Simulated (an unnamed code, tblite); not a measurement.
# The cluster GaN₂−: which spin state is lowest

Is the singlet the ground state of the cluster GaN₂−? Other spin states are computed and compared level by level.

The runs use the unnamed code, Gaussian basis; as each input shows.

Levels to be run: triplet, relaxed (GFN1-xTB, GFN2-xTB, PBE0-D4/def2-TZVPD, PBE-D4/def2-TZVPD, r2SCAN-D4/def2-TZVPD, BHLYP-D4/def2-TZVPD, ωB97X-V/def2-TZVPD, revPBE-D4/def2-TZVPD, ωB97M-V/def2-TZVPD, LDA/def2-TZVPD, HF/STO-3G, CCSD(T)/def2-TZVPPD, MP2/def2-TZVPD, RPA/def2-TZVPD); quintet, relaxed (GFN1-xTB, PBE0-D4/def2-TZVPD, PBE-D4/def2-TZVPD, r2SCAN-D4/def2-TZVPD, BHLYP-D4/def2-TZVPD, ωB97X-V/def2-TZVPD, revPBE-D4/def2-TZVPD, ωB97M-V/def2-TZVPD, LDA/def2-TZVPD, HF/STO-3G, CCSD(T)/def2-TZVPPD, MP2/def2-TZVPD, RPA/def2-TZVPD); broken-symmetry singlet, at the geometry of the singlet (PBE0-D4/def2-TZVPD, PBE-D4/def2-TZVPD, r2SCAN-D4/def2-TZVPD); the singlet's energies come from earlier runs.

## (1) The relaxed structure

The singlet was relaxed beforehand with r2SCAN-D4/def2-TZVPD. At that level it is the lowest of the isomers that a small search found.

3 atoms, charge -1, spin multiplicity 1.

Atoms are counted from 1 here; the program's logs count them from 0.

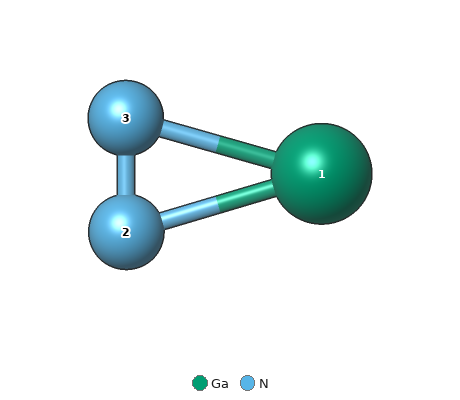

The structure; gallium teal, nitrogen blue; atoms are numbered from 1 in the order of the file.

The ion is computed in the gas phase, without counter-ions or solvent.

## (2) Relaxing the triplet

in.yaml

```yaml
crystal:
  periodic: [false, false, false]
  atoms:
    - {symbol: Ga, position_ang: [1.369216, 0.092577, -0.036398]}
    - {symbol: N, position_ang: [-0.642989, -0.641428, 0.070136]}
    - {symbol: N, position_ang: [-0.726227, 0.548861, -0.033728]}
basis:
  gaussian: {orbitals: def2-TZVPD}
total_charge: -1
magnetization: {spin_polarized: true, initial_magnetization: 2}
hamiltonian: {xc: r2scan, dispersion: d4}
scf: {lower_state_search: "off"}
output: {orbitals: {seedname: orbitals}}
relax: {f_tol: 0.02, max_steps: 100}
```

Launch:

```bash
$ dft run in.yaml --threads 4 --pin off --events-out ev --progress --plain --max-ram 3916MiB
```

The program printed, cut to the lines that bear on the results:

```text
Functional definition: r2SCAN
  name "r2SCAN"
  cite "Furness, Kaplan, Ning, Perdew & Sun, J. Phys. Chem. Lett. 11, 8208 (2020) doi:10.1021/acs.jpclett.0c02405"
  cite "Furness, Kaplan, Ning, Perdew & Sun, J. Phys. Chem. Lett. 11, 9248 (2020) doi:10.1021/acs.jpclett.0c03077"
  parent r2scan
[...]
734 factors; their error is unknown
[...]
mean field -55356.12951994 eV, -2034.3002381256 hartree, gradient 1.5e-6 eV, S^2 2.015476; 0 other end points of the search recorded, 0 dependent functions left out
[...]
reference -55356.12954035 eV, -2034.3002388758 hartree; 24, 22 occupied and 104, 106 virtual orbitals, 734 factors
[...]
relax step   7: F+E_penalty+E_count = -55356.64846246 eV  Δ(F+E_penalty+E_count) = -1.048e-4 eV  max|allowed force component| = 1.682e-3 eV/Å  Δτ_max = 0.0082 Å  (27 SCF iters, accepted)
Total energy: -55356.64847736 eV, -2034.3193094590 hartree
Atom 0 at     1.872286     0.126590    -0.049772 Å, force     0.000366     0.000025    -0.000010 eV/Å
Atom 1 at    -0.897170    -0.620594     0.073521 Å, force    -0.000066    -0.001682     0.000151 eV/Å
Atom 2 at    -0.975116     0.494014    -0.023739 Å, force    -0.000300     0.001657    -0.000141 eV/Å
Dipole moment:    -0.239358    -0.016183     0.006363 e Å
Checks for a lower state left out: stability, starts, cluster_reference, orbital_swaps, neighbouring_geometries, increment
```

Run time: 10 s. Hardware: 4 threads of Arm Neoverse V2, shared host.

Step by step:

```tsv
step	energy from step 1 (eV)	largest force component (eV/Å)
1	0.0000	3.2214
2	-0.2297	1.3066
3	-0.4308	0.7467
4	-0.4917	0.5006
5	-0.5039	0.6366
6	-0.5057	0.1257
7	-0.5058	0.0017
```

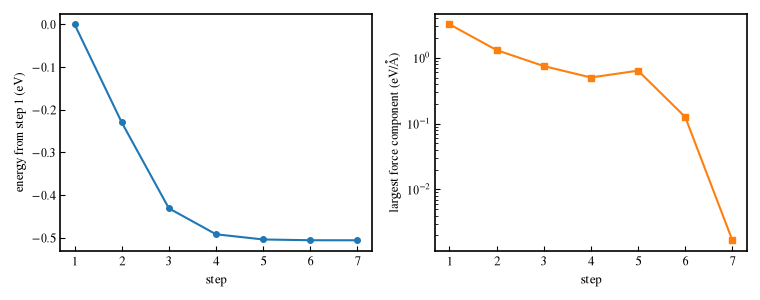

Energy and force, step by step.

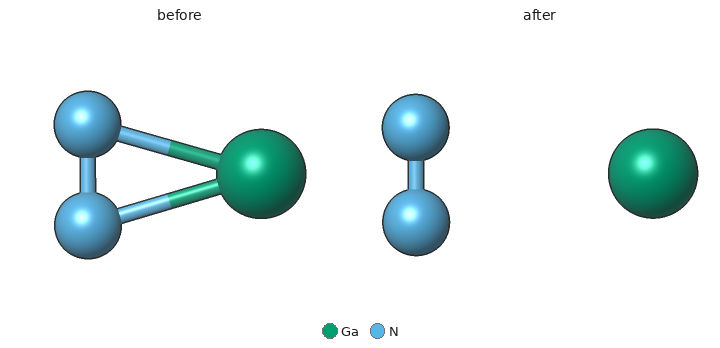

The geometry before (left) and after (right).

Close pairs (by a distance rule), those that changed most:

```tsv
bond	before (Å)	after (Å)	change (Å)
Ga1–N3	2.145	2.871	+0.727
Ga1–N2	2.145	2.871	+0.727
N2–N3	1.198	1.122	-0.076
```

Contacts that opened: Ga1–N2 2.14 to 2.87 Å, Ga1–N3 2.14 to 2.87 Å.

## (3) Triplet, GFN1-xTB

Tight binding, by tblite at 300 K electronic temperature and without a spin-polarisation term:

```python
tblite.interface.Calculator('GFN1-xTB', numbers, positions, charge=-1, uhf=2).singlepoint()
```

Energy -209.5013 eV.

## (4) Triplet, GFN2-xTB

Tight binding, by tblite at 300 K electronic temperature and without a spin-polarisation term:

```python
tblite.interface.Calculator('GFN2-xTB', numbers, positions, charge=-1, uhf=2).singlepoint()
```

Energy -191.1844 eV.

## (5) Triplet, PBE0-D4/def2-TZVPD

start.molden holds the orbitals of an earlier run on this state, given as this run's starting guess.

in.yaml

```yaml
crystal:
  periodic: [false, false, false]
  atoms:
    - {symbol: Ga, position_ang: [1.872286, 0.126590, -0.049772]}
    - {symbol: N, position_ang: [-0.897170, -0.620594, 0.073521]}
    - {symbol: N, position_ang: [-0.975116, 0.494014, -0.023739]}
basis:
  gaussian: {orbitals: def2-TZVPD, initial_orbitals: start.molden}
total_charge: -1
magnetization: {spin_polarized: true, initial_magnetization: 2}
hamiltonian: {xc: pbe0, dispersion: d4}
output: {orbitals: {seedname: orbitals}}
```

The command is unchanged.

The program printed, cut to the lines that bear on the results:

```text
Functional definition: PBE0
  name "PBE0"
  cite "Adamo & Barone, J. Chem. Phys. 110, 6158 (1999) doi:10.1063/1.478522"
  cite "Perdew, Burke & Ernzerhof, Phys. Rev. Lett. 77, 3865 (1996) doi:10.1103/PhysRevLett.77.3865"
  parent pbe
[...]
782 factors; their error is unknown
[...]
mean field -55348.15821066 eV, -2034.0072979127 hartree, gradient 1.2e-5 eV, S^2 2.004805; 6 other end points of the search recorded, 0 dependent functions left out
reference -55348.15823721 eV, -2034.0072988885 hartree; 24, 22 occupied and 104, 106 virtual orbitals, 782 factors
Total energy: -55348.21658523 eV, -2034.0094431386 hartree
```

Run time: 2.7 s. Hardware: 4 threads of Arm Neoverse V2, shared host.

HOMO 1.56 eV, LUMO 3.66 eV (over both spins); ⟨S²⟩ 2.005 (pure: 2.00). Doubts: highest occupied level lies above zero.

## (6) Triplet, PBE-D4/def2-TZVPD

Edit in.yaml of step 5 so:

```diff
@@ -10,3 +10,4 @@
 magnetization: {spin_polarized: true, initial_magnetization: 2}
-hamiltonian: {xc: pbe0, dispersion: d4}
+hamiltonian: {xc: pbe, dispersion: d4}
+scf: {omitted_lower_state_checks: [starts]}
 output: {orbitals: {seedname: orbitals}}
```

Launched as before.

The program printed, cut to the lines that bear on the results:

```text
Functional definition: PBE
  name "PBE"
  cite "Perdew, Burke & Ernzerhof, Phys. Rev. Lett. 77, 3865 (1996) doi:10.1103/PhysRevLett.77.3865"
  parent pbe
[...]
734 factors; their error is unknown
[...]
mean field -55347.50155535 eV, -2033.9831662751 hartree, gradient 1.1e-5 eV, S^2 2.002700; 0 other end points of the search recorded, 0 dependent functions left out
reference -55347.50159075 eV, -2033.9831675761 hartree; 24, 22 occupied and 104, 106 virtual orbitals, 734 factors
Total energy: -55347.57109370 eV, -2033.9857217622 hartree
Checks for a lower state left out: starts
```

Run time: 1.2 s. Hardware: 4 threads of Arm Neoverse V2, shared host.

From the report: HOMO 2.33 eV, LUMO 2.86 eV (over both spins); ⟨S²⟩ 2.003 (pure: 2.00). Doubts: highest occupied level lies above zero.

## (7) Triplet, r2SCAN-D4/def2-TZVPD

Edit in.yaml of step 6 so:

```diff
@@ -10,3 +10,3 @@
 magnetization: {spin_polarized: true, initial_magnetization: 2}
-hamiltonian: {xc: pbe, dispersion: d4}
+hamiltonian: {xc: r2scan, dispersion: d4}
 scf: {omitted_lower_state_checks: [starts]}
```

Same command.

The program printed, cut to the lines that bear on the results:

```text
Functional definition: r2SCAN
  name "r2SCAN"
  cite "Furness, Kaplan, Ning, Perdew & Sun, J. Phys. Chem. Lett. 11, 8208 (2020) doi:10.1021/acs.jpclett.0c02405"
  cite "Furness, Kaplan, Ning, Perdew & Sun, J. Phys. Chem. Lett. 11, 9248 (2020) doi:10.1021/acs.jpclett.0c03077"
  parent r2scan
[...]
734 factors; their error is unknown
[...]
mean field -55356.63394360 eV, -2034.3187753532 hartree, gradient 1.1e-5 eV, S^2 2.009830; 0 other end points of the search recorded, 0 dependent functions left out
reference -55356.63395850 eV, -2034.3187759006 hartree; 24, 22 occupied and 104, 106 virtual orbitals, 734 factors
Total energy: -55356.64847736 eV, -2034.3193094589 hartree
Checks for a lower state left out: starts
```

Wall time 2.5 s (4 threads of Arm Neoverse V2, shared host).

HOMO 2.12 eV, LUMO 3.13 eV (over both spins); ⟨S²⟩ 2.010 (pure: 2.00). Doubts: highest occupied level lies above zero.

## (8) Triplet, BHLYP-D4/def2-TZVPD

Edit in.yaml of step 7 so:

```diff
@@ -10,3 +10,3 @@
 magnetization: {spin_polarized: true, initial_magnetization: 2}
-hamiltonian: {xc: r2scan, dispersion: d4}
+hamiltonian: {xc: {name: BHLYP}, dispersion: d4}
 scf: {omitted_lower_state_checks: [starts]}
```

Launched as before.

The program printed, cut to the lines that bear on the results:

```text
Functional definition: BHLYP
  name "BHLYP"
  cite "Becke, J. Chem. Phys. 98, 1372 (1993) doi:10.1063/1.464304"
  cite "Becke, Phys. Rev. A 38, 3098 (1988) doi:10.1103/PhysRevA.38.3098"
  cite "Lee, Yang & Parr, Phys. Rev. B 37, 785 (1988) doi:10.1103/PhysRevB.37.785"
[...]
840 factors; their error is unknown
[...]
mean field -55355.87890949 eV, -2034.2910283615 hartree, gradient 3.0e-5 eV, S^2 2.005546; 0 other end points of the search recorded, 0 dependent functions left out
reference -55355.87904855 eV, -2034.2910334718 hartree; 24, 22 occupied and 104, 106 virtual orbitals, 840 factors
Total energy: -55355.97613492 eV, -2034.2946013299 hartree
Checks for a lower state left out: starts
```

Run time: 1.6 s. Hardware: 4 threads of Arm Neoverse V2, shared host.

Report: HOMO 1.08 eV, LUMO 4.39 eV (over both spins); ⟨S²⟩ 2.006 (pure: 2.00). Doubts: highest occupied level lies above zero.

## (9) Triplet, ωB97X-V/def2-TZVPD

Edit in.yaml of step 8 so:

```diff
@@ -10,3 +10,3 @@
 magnetization: {spin_polarized: true, initial_magnetization: 2}
-hamiltonian: {xc: {name: BHLYP}, dispersion: d4}
+hamiltonian: {xc: {name: wB97X-V}}
 scf: {omitted_lower_state_checks: [starts]}
```

The command is unchanged.

The program printed, cut to the lines that bear on the results:

```text
Functional definition: wB97X-V
  name "wB97X-V"
  cite "Mardirossian & Head-Gordon, Phys. Chem. Chem. Phys. 16, 9904 (2014) doi:10.1039/C3CP54374A"
  cite "Becke, J. Chem. Phys. 107, 8554 (1997) doi:10.1063/1.475007"
  cite "Vydrov & Van Voorhis, J. Chem. Phys. 133, 244103 (2010) doi:10.1063/1.3521275"
[...]
      + integral(e_c_pw_opposite_spin*poly(b97_u_opposite, cos0, cos1)) + vv10(b, c)
[...]
768 factors; their error is unknown
174 factors; integrals over basis functions are off by at most 3.5e-5 eV
[...]
mean field -55352.26695894 eV, -2034.1582916269 hartree, gradient 8.8e-6 eV, S^2 2.005019; 0 other end points of the search recorded, 0 dependent functions left out
reference -55352.26695809 eV, -2034.1582915957 hartree; 24, 22 occupied and 104, 106 virtual orbitals, 768 factors
Total energy: -55352.26695809 eV, -2034.1582915957 hartree
Checks for a lower state left out: starts
```

Run time: 9 s. Hardware: 4 threads of Arm Neoverse V2, shared host.

HOMO -0.13 eV, LUMO 5.31 eV (over both spins); ⟨S²⟩ 2.005 (pure: 2.00).

## (10) Triplet, revPBE-D4/def2-TZVPD

Edit in.yaml of step 9 so:

```diff
@@ -10,3 +10,3 @@
 magnetization: {spin_polarized: true, initial_magnetization: 2}
-hamiltonian: {xc: {name: wB97X-V}}
+hamiltonian: {xc: {name: revPBE}, dispersion: d4}
 scf: {omitted_lower_state_checks: [starts]}
```

Launched as before.

The program printed, cut to the lines that bear on the results:

```text
Functional definition: revPBE
  name "revPBE"
  cite "Zhang & Yang, Phys. Rev. Lett. 80, 890 (1998) doi:10.1103/PhysRevLett.80.890"
  cite "Perdew, Burke & Ernzerhof, Phys. Rev. Lett. 77, 3865 (1996) doi:10.1103/PhysRevLett.77.3865"
[...]
734 factors; their error is unknown
[...]
mean field -55354.20303380 eV, -2034.2294410658 hartree, gradient 3.3e-6 eV, S^2 2.003492; 0 other end points of the search recorded, 0 dependent functions left out
reference -55354.20307756 eV, -2034.2294426738 hartree; 24, 22 occupied and 104, 106 virtual orbitals, 734 factors
Total energy: -55354.40323089 eV, -2034.2367981730 hartree
Checks for a lower state left out: starts
```

Wall time 1.1 s (4 threads of Arm Neoverse V2, shared host).

Report: HOMO 2.34 eV, LUMO 2.94 eV (over both spins); ⟨S²⟩ 2.003 (pure: 2.00). Doubts: highest occupied level lies above zero.

## (11) Triplet, ωB97M-V/def2-TZVPD

Edit in.yaml of step 10 so:

```diff
@@ -10,3 +10,3 @@
 magnetization: {spin_polarized: true, initial_magnetization: 2}
-hamiltonian: {xc: {name: revPBE}, dispersion: d4}
+hamiltonian: {xc: {name: wB97M-V}}
 scf: {omitted_lower_state_checks: [starts]}
```

Launched as before.

The program printed, cut to the lines that bear on the results:

```text
Functional definition: wB97M-V
  name "wB97M-V"
  cite "Mardirossian & Head-Gordon, J. Chem. Phys. 144, 214110 (2016) doi:10.1063/1.4952647"
  cite "Becke, J. Chem. Phys. 107, 8554 (1997) doi:10.1063/1.475007"
  cite "Vydrov & Van Voorhis, J. Chem. Phys. 133, 244103 (2010) doi:10.1063/1.3521275"
  # Of w^i u^j: cxij and so on, Table III.
[...]
  gx(w, u) = 1 - cx + cx01*u + cx10*w
[...]
765 factors; their error is unknown
174 factors; integrals over basis functions are off by at most 3.5e-5 eV
[...]
mean field -55354.87925493 eV, -2034.2542917339 hartree, gradient 2.4e-6 eV, S^2 2.003311; 0 other end points of the search recorded, 0 dependent functions left out
reference -55354.87929738 eV, -2034.2542932938 hartree; 24, 22 occupied and 104, 106 virtual orbitals, 765 factors
Total energy: -55354.87929738 eV, -2034.2542932938 hartree
Checks for a lower state left out: starts
```

Run time: 12 s. Hardware: 4 threads of Arm Neoverse V2, shared host.

From the report: HOMO 0.10 eV, LUMO 4.90 eV (over both spins); ⟨S²⟩ 2.003 (pure: 2.00). Doubts: highest occupied level lies above zero.

## (12) Triplet, LDA/def2-TZVPD

Edit in.yaml of step 11 so:

```diff
@@ -10,3 +10,3 @@
 magnetization: {spin_polarized: true, initial_magnetization: 2}
-hamiltonian: {xc: {name: wB97M-V}}
+hamiltonian: {xc: lda}
 scf: {omitted_lower_state_checks: [starts]}
```

Same command.

The program printed, cut to the lines that bear on the results:

```text
Functional definition: SPW92
  name "SPW92"
  cite "Dirac, Proc. Camb. Phil. Soc. 26, 376 (1930) doi:10.1017/S0305004100016108"
  cite "Slater, Phys. Rev. 81, 385 (1951) doi:10.1103/PhysRev.81.385"
  cite "Perdew & Wang, Phys. Rev. B 45, 13244 (1992) doi:10.1103/PhysRevB.45.13244"
[...]
734 factors; their error is unknown
[...]
mean field -55252.26856723 eV, -2030.4834185131 hartree, gradient 1.5e-5 eV, S^2 2.001160; 0 other end points of the search recorded, 0 dependent functions left out
reference -55252.26860061 eV, -2030.4834197397 hartree; 24, 22 occupied and 104, 106 virtual orbitals, 734 factors
Total energy: -55252.26860061 eV, -2030.4834197397 hartree
Checks for a lower state left out: starts
```

It took 0.6 s on 4 threads of Arm Neoverse V2, shared host.

HOMO 2.32 eV, LUMO 2.61 eV (over both spins); ⟨S²⟩ 2.001 (pure: 2.00). Doubts: highest occupied level lies above zero.

## (13) Triplet, HF/STO-3G

Edit in.yaml of step 12 so:

```diff
@@ -7,6 +7,6 @@
 basis:
-  gaussian: {orbitals: def2-TZVPD, initial_orbitals: start.molden}
+  gaussian: {orbitals: STO-3G}
 total_charge: -1
 magnetization: {spin_polarized: true, initial_magnetization: 2}
-hamiltonian: {xc: lda}
+hamiltonian: {xc: hf}
 scf: {omitted_lower_state_checks: [starts]}
```

The command is unchanged.

The program printed, cut to the lines that bear on the results:

```text
Functional definition: HF
  name "HF"
  cite "Fock, Z. Phys. 61, 126 (1930) doi:10.1007/BF01340294"
  parent pbe
[...]
311 factors; integrals over basis functions are off by at most 3.8e-5 eV
[...]
mean field -54649.81718375 eV, -2008.3437385264 hartree, gradient 3.6e-6 eV, S^2 3.136058; 0 other end points of the search recorded, 0 dependent functions left out
reference -54649.81718375 eV, -2008.3437385264 hartree; 24, 22 occupied and 4, 6 virtual orbitals, 311 factors
Total energy: -54649.81718375 eV, -2008.3437385264 hartree
Checks for a lower state left out: starts
```

Run time: 0.2 s. Hardware: 4 threads of Arm Neoverse V2, shared host.

From the report: HOMO 2.66 eV, LUMO 12.29 eV (over both spins); ⟨S²⟩ 3.136 (pure: 2.00). Doubts: spin contamination, highest occupied level lies above zero.

## (14) Triplet, CCSD(T)/def2-TZVPPD

Edit in.yaml of step 13 so:

```diff
@@ -7,7 +7,7 @@
 basis:
-  gaussian: {orbitals: STO-3G}
+  gaussian: {orbitals: "def2-TZVPPD.json", initial_orbitals: start.molden}
 total_charge: -1
 magnetization: {spin_polarized: true, initial_magnetization: 2}
-hamiltonian: {xc: hf}
-scf: {omitted_lower_state_checks: [starts]}
+correlation: {method: ccsd_t}
+scf: {omitted_lower_state_checks: [starts, cluster_reference]}
 output: {orbitals: {seedname: orbitals}}
```

Launched as before.

The program printed, cut to the lines that bear on the results:

```text
Functional definition: HF
  name "HF"
  cite "Fock, Z. Phys. 61, 126 (1930) doi:10.1007/BF01340294"
  parent pbe
[...]
816 factors; integrals over basis functions are off by at most 1.4e-3 eV
[...]
mean field -55298.43398116 eV, -2032.1799661827 hartree, gradient 5.4e-6 eV, S^2 2.026177; 0 other end points of the search recorded, 0 dependent functions left out
[...]
reference -55298.43398116 eV, -2032.1799661827 hartree; 13, 11 occupied and 104, 106 virtual orbitals, 816 factors
second order -15.83717707 eV of doubles, -0.00000000 eV of singles
cycle   1  -14.99383201 eV  change    8.4e-1 eV  update   1.2e-1
[...]
cycle  14  -15.78523974 eV  change    6.7e-6 eV  update   8.5e-6
perturbative correction -0.81601362 eV, -0.0299879475 hartree
Total energy: -55315.03523452 eV, -2032.7900509912 hartree
Checks for a lower state left out: starts, cluster_reference
```

Run time: 7 s. Hardware: 4 threads of Arm Neoverse V2, shared host; peak memory 0.89 GiB.

Hartree-Fock HOMO -0.09 eV, LUMO 5.66 eV (over both spins); ⟨S²⟩ 2.026 (pure: 2.00); T1 0.020.

## (15) Triplet, MP2/def2-TZVPD

in.yaml

```yaml
crystal:
  periodic: [false, false, false]
  atoms:
    - {symbol: Ga, position_ang: [1.872286, 0.126590, -0.049772]}
    - {symbol: N, position_ang: [-0.897170, -0.620594, 0.073521]}
    - {symbol: N, position_ang: [-0.975116, 0.494014, -0.023739]}
basis:
  gaussian: {orbitals: def2-TZVPD, initial_orbitals: start.molden}
total_charge: -1
magnetization: {spin_polarized: true, initial_magnetization: 2}
correlation: {method: mp2}
scf: {omitted_lower_state_checks: [starts]}
output: {orbitals: {seedname: orbitals}}
```

Same command.

The program printed, cut to the lines that bear on the results:

```text
Functional definition: HF
  name "HF"
  cite "Fock, Z. Phys. 61, 126 (1930) doi:10.1007/BF01340294"
  parent pbe
[...]
816 factors; integrals over basis functions are off by at most 1.4e-3 eV
[...]
mean field -55298.43398116 eV, -2032.1799661827 hartree, gradient 5.4e-6 eV, S^2 2.026177; 0 other end points of the search recorded, 0 dependent functions left out
11 core orbitals not correlated: weight in the atoms' cores, before any rotation towards them, 1.000 or more for the frozen orbitals, at most 0.000 for the correlated occupied ones
reference -55298.43398116 eV, -2032.1799661827 hartree; 13, 11 occupied and 104, 106 virtual orbitals, 816 factors
second order -15.83717707 eV of doubles, -0.00000000 eV of singles
Total energy: -55314.27115822 eV, -2032.7619717051 hartree
Checks for a lower state left out: starts
```

It took 1 s on 4 threads of Arm Neoverse V2, shared host.

Hartree-Fock HOMO -0.09 eV, LUMO 5.66 eV (over both spins); ⟨S²⟩ 2.026 (pure: 2.00).

## (16) Triplet, RPA/def2-TZVPD

Edit in.yaml of step 15 so:

```diff
@@ -10,4 +10,4 @@
 magnetization: {spin_polarized: true, initial_magnetization: 2}
-correlation: {method: mp2}
+hamiltonian: {xc: pbe}
+correlation: {method: rpa}
 scf: {omitted_lower_state_checks: [starts]}
-output: {orbitals: {seedname: orbitals}}
```

Same command.

The program printed, cut to the lines that bear on the results:

```text
Functional definition: PBE
  name "PBE"
  cite "Perdew, Burke & Ernzerhof, Phys. Rev. Lett. 77, 3865 (1996) doi:10.1103/PhysRevLett.77.3865"
  parent pbe
[...]
816 factors; integrals over basis functions are off by at most 1.4e-3 eV
[...]
mean field -55347.50154786 eV, -2033.9831659998 hartree, gradient 3.2e-6 eV, S^2 2.002700; 0 other end points of the search recorded, 0 dependent functions left out
11 core orbitals not correlated: weight in the atoms' cores, before any rotation towards them, 1.000 or more for the frozen orbitals, at most 0.000 for the correlated occupied ones
reference -55297.07939840 eV, -2032.1301861847 hartree; 13, 11 occupied and 104, 106 virtual orbitals, 816 factors
Total energy: -55321.54713615 eV, -2033.0293589619 hartree
Checks for a lower state left out: starts
```

Wall time 1.6 s (4 threads of Arm Neoverse V2, shared host).

⟨S²⟩ 2.003 (pure: 2.00).

(Continued in part 2 of 3.)
